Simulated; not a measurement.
# How phonons limit the conductivity of Au

Gold (Au, space group Fm3̄m, No. 225); a = 4.159 Å. Computed with PBE: phonons by linear response on 8 × 8 × 8 wavevectors and couplings interpolated to a 40 × 40 × 40 mesh, at the computed lattice constants.

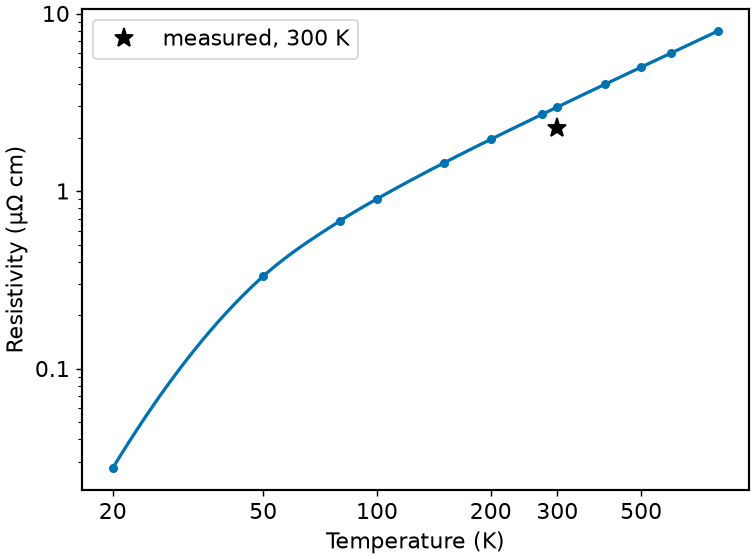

At 300 K scattering by phonons gives 2.98 μΩ cm. The measured resistivity of Au is 2.27 μΩ cm, so the calculation is 31 % too high. Above room temperature the resistivity rises as T to the power 1.01, in proportion to T, as the number of phonons does. Between 20 and 50 K the resistivity rises as T to the power 2.7: fewer phonons are excited, and those that are scatter electrons through small angles. Impurities, defects and surfaces, which add to the resistivity of a real sample, are left out.

Spin–orbit coupling is left out; with Au in the crystal it can change these values noticeably.

Cost of the run (DFPT phonons and electron-phonon coupling, PBE, Au, 1 atom, k-mesh 24×24×24, cutoff 420 eV, q-mesh 8×8×8, dense mesh 40×40×40): 2.7 min of wall time on 1 × NVIDIA GB200 (shared by up to 2 runs) with 16 threads of Arm Neoverse V2, shared host.
